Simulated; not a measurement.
# CaC₂: Seebeck coefficient of holes by PBEsol and r²SCAN

CaC₂, orthorhombic, space group Immm (No. 71), a = 3.733 Å, b = 4.844 Å and c = 5.261 Å. The same cell, computed in the unnamed code with PBEsol and r²SCAN; rigid bands, constant relaxation time.

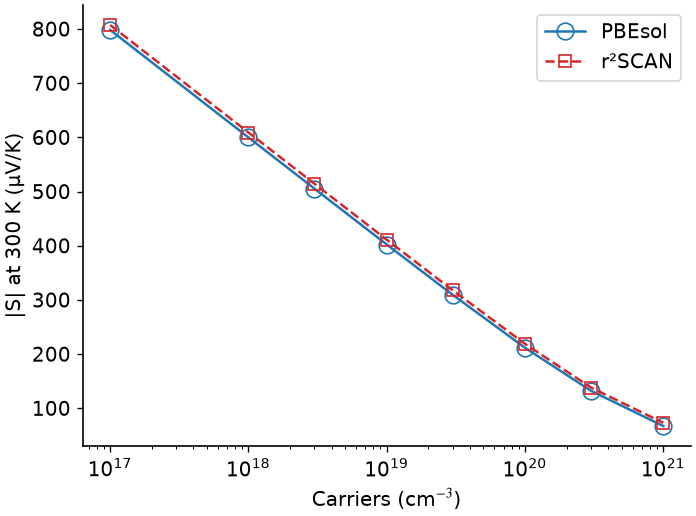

| functional | gap (eV) | |S| at 10²⁰ cm⁻³ (µV/K) |
| --- | --- | --- |
| PBEsol | 2.15 | 212 |
| r²SCAN | 2.61 | 219 |

The gap ranges from 2.15 to 2.61 eV, but |S| of holes at 10²⁰ cm⁻³ differs by only 7 µV/K: with one kind of carrier S depends on the shape of its own band edge, not on the gap. The structure is taken as given: this run doesn't tell whether it is the form that the compound takes at room conditions.

Wall times in the study that this comes from, which may hold more runs than are used here (unnamed code, CaC2, 3 atoms), all on 2 threads of Arm Neoverse V1, shared host:

| run | level | k-mesh | cutoff | dense mesh | runs | wall time |
| --- | --- | --- | --- | --- | --- | --- |
| SCF | PBEsol | 6×6×6 | 420 eV | – | 1 | 1.7 s |
| cell relaxation | PBEsol | 10×10×10 | 420 eV | – | 2 | 8.4 to 29 s each |
| SCF | PBEsol | 10×10×10 | 420 eV | – | 1 | 3.6 s |
| SCF, dense-mesh levels and bands, from a saved state | PBEsol | 10×10×10 | 420 eV | 12×12×12 | 1 | 8.8 s |
| SCF and states at listed k-points, from a saved state | PBEsol | 10×10×10 | 420 eV | – | 3 | 4.4 to 7 s each |
| SCF | r2SCAN | 10×10×10 | 500 eV | – | 1 | 10 s |
| SCF, dense-mesh levels and bands, from a saved state | r2SCAN | 10×10×10 | 500 eV | 12×12×12 | 1 | 18 s |
| SCF and states at listed k-points, from a saved state | r2SCAN | 10×10×10 | 500 eV | – | 3 | 9.6 to 15 s each |
